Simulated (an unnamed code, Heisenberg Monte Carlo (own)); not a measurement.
# CoO: the spin model worked by hand

Task: from a short table of exchange couplings for CoO, derive the molecular field and what follows from it.

Calculated with the unnamed code; PBEsol with U = 3.5 eV on Co d; plane-wave spin-polarised DFT, collinear, default PAW files, exchange couplings from one run's states.

In doubt: couplings from runs with rigid moments are approximate, which bears on exchange couplings and what follows from them.

## (1) The starting structure

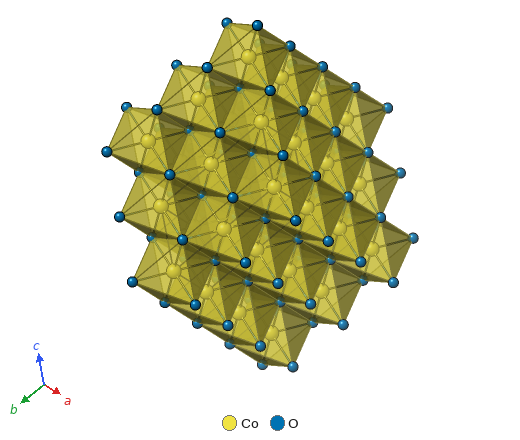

The cell as given, from a free direction (cobalt yellow, oxygen blue). 3×1×2 cells are drawn. Some periodic images of atoms are drawn too.

## (2) What the run gave

input.yaml

```yaml
crystal:
  lattice:
    - [-1.508, 1.508, 2.1072475377]
    - [3.016, -3.016, 4.2144950754]
    - [1.508, 1.508, -2.1072475377]
  atoms:
    - { symbol: Co, position: [0.0, 0.0, 0.0], spin: 2.5 }
    - { symbol: Co, position: [0.0, 0.5, 0.0], spin: -2.5 }
    - { symbol: O, position: [0.5, 0.25, 0.0] }
    - { symbol: O, position: [0.5, 0.75, 0.0] }
magnetization:
  spin_polarized: true
kpoints:
  mp_grid: { grid: [14, 7, 14] }
  band_path:
    path:
      - [0.0, 0.0, 0.0]
      - [0.3445074879, -0.6890149759, 0.3445074879]
      - [0.6554925121, -0.3109850241, -0.3445074879]
      - [0.5, 0.0, -0.5]
      - [0.0, 0.0, 0.0]
      - [0.5, 0.5, -0.5]
      - [0.6859850241, 0.1280299517, -0.3140149759]
    npoints: 11
hamiltonian:
  xc: pbesol
  hubbard:
    sites: [{ species: Co, l: d, u_eff: 3.5, starting_ns: occupation_matrices }]
    projectors: ortho-atomic
scf:
  occupations: { method: fermi_dirac, width: 0.02 }
  lower_state_search: "off"
output:
  write_bands: true
  eigenstates:
    nscf_kmesh: { grid: [14, 7, 14] }
    top_band: c46
    exchange_couplings: { magnetic: [{ species: Co }] }
checkpoint:
  read: ground.run
```

Launch:

```sh
$ dft run input.yaml --threads 4 --pin off --max-ram 8192MiB --backend cpu --events-out ev --progress --plain --runs-dir out
```

Numbers of over 12 decimals in the logs are rounded to 6 here.

The log of the run:

```text
[...]
k-point 1 ↑: bands = [... 19 lower, 11.4061, 11.5986, 11.7132, 12.0794, 15.3047, 15.6234, 16.4525, 16.6179, ... 4 higher]
  k-point 2 ↑: bands = [... 19 lower, 11.3871, 11.5875, 11.9433, 12.1344, 15.3199, 15.8647, 16.6119, 17.1664, ... 4 higher]
  k-point 371 ↓: bands = [... 19 lower, 11.6932, 11.8496, 12.1504, 12.5441, 15.5919, 16.3709, 16.4262, 20.8346, ... 4 higher]
Occupation matrices written to <dir>
[key lines of the parts left out:]
SCF converged after 16 iterations
Magnetization: 0.0000 μB (23.0000 up, 23.0000 down)
Free energy (F): -11302.926908 eV
Fermi energy:    14.000069 eV
```

It took 39 min on 4 threads of Arm Neoverse V1, shared host; peak memory 2.1 GiB.

This run about the antiferromagnetic state, at constrained moments, gave the couplings below. The convention is E = −Σ J_ij e_i·e_j over ordered pairs of unit vectors, so every pair counts twice and J > 0 favours parallel moments. The Co atoms that carry the moments see the same couplings, so one of them stands for all; s is +1 for neighbours whose moment is parallel in this state and −1 for opposed ones.

```csv
distance (Å),neighbours z,s,J (meV)
3.00,4,+1,2.09
3.00,4,-1,0.38
3.02,2,+1,1.86
3.02,2,-1,0.406
4.21,2,-1,-7.8
4.27,4,-1,-7.73
```

Shells beyond 4.27 Å are left out: from this cut on the running sum stays, over the next shells, within 2.5 % of the sum out to 9.5 Å, so closeness to the program's value is partly built in; the exercise shows the formula.

## (3) Mean-field temperature

In mean field each spin sees h = 2 J₀ m along its own direction, with J₀ = Σ z s J (the 2 comes from counting each pair twice). For classical unit spins m = coth x − 1/x with x = h/k_BT, which is x/3 for small x, so order sets in at k_BT = 2 J₀/3.

| distance (Å) | z × s × J | term (meV) | running J₀ (meV) | 2 J₀/3k_B (K) |
| --- | --- | --- | --- | --- |
| 3.00 | 4 × (+1) × (2.09) | 8.36 | 8.36 | 64.7 |
| 3.00 | 4 × (-1) × (0.38) | -1.52 | 6.84 | 52.9 |
| 3.02 | 2 × (+1) × (1.86) | 3.72 | 10.6 | 81.7 |
| 3.02 | 2 × (-1) × (0.406) | -0.812 | 9.75 | 75.4 |
| 4.21 | 2 × (-1) × (-7.8) | 15.6 | 25.3 | 196 |
| 4.27 | 4 × (-1) × (-7.73) | 30.9 | 56.3 | 435 |

With k_B = 0.08617 meV/K: T = 2 × 56.27 / (3 × 0.08617) = 435 K. The program, summing all shells, gives 428 K.

## (4) Energies of other orders

The energy of a collinear order is −Σ z s J a spin, with the signs s of that order. Summed by program over every pair out to 9.5 Å, against the free energies of self-consistent runs at a smearing of 0.02 eV (meV a magnetic atom, above «antiferro q=(0,1/2,0) +−»; q in fractions of the reciprocal vectors of the smallest cell):

| typed order | from the couplings | self-consistent | largest moment (μB) |
| --- | --- | --- | --- |
| ferro + | 88.7 | 105 | 2.59 |
| antiferro q=(0,0,1/2) +− | 107 | 124 | 2.58 |
| antiferro q=(1/2,1/2,1/2) +− | 107 | 125 | 2.58 |

## (5) What came out

| Property | Result |
| --- | --- |
| J₀ from the table | 56.3 meV |
| mean-field temperature by hand | 435 K |
| mean-field temperature of the program | 428 K |

The table gives J₀ = 56.3 meV and a mean-field temperature of 435 K, 1.8 % from the program's value. Summed by distance, the neighbours at 4.27 Å support the order most, with 30.9 meV. The couplings miss the energies of the other orders by up to 15 %; leaving out the last 1 Å of pairs moves the sums by up to 0.187 meV. Fluctuations lower the estimate: 341 K by Tyablikov, 328 K by Monte Carlo (own code), smoothed heat-capacity peak and 363 K by its susceptibility peak, against 428 K in mean field.

What this leaves open: Couplings at another state differ pair by pair by 36 % of their summed size (both at rigid moments); this tests the other formula, not the couplings tabled. In sibling runs with other settings (the kind of rotation, the Hubbard U, the functional and Hund's J; 7 of 7 at rigid moments) the mean-field temperature, where this order stays the lowest by its couplings, runs from 359 to 663 K. This exercise is set only for crystals whose listed pairs give the program's mean-field value within 4 %, so that agreement is no test of the method. Temperatures are for classical spins of fixed length. The cell is a database entry; whether it is the phase that this substance takes at low temperature was not checked, so the results belong to this structure alone. The program's own search for lower states was off in the run that this rests on.

[Logs and program files are shortened in this print: banners, set-up blocks, solver, clock and traceback lines can be left out without a mark of their own.]

[Logs are printed without paths, hosts, clocks, repeated set-up lines and the standing remarks that a program may print on its own settings, such as how far it seeks lower states.]

[Hosts, paths, dates, database ids (printed as entryN), source tags and the programs' standing remarks are cut or masked in the printed files.]

[Where a cell is said to come from a database of computed structures, the database is the Materials Project.]
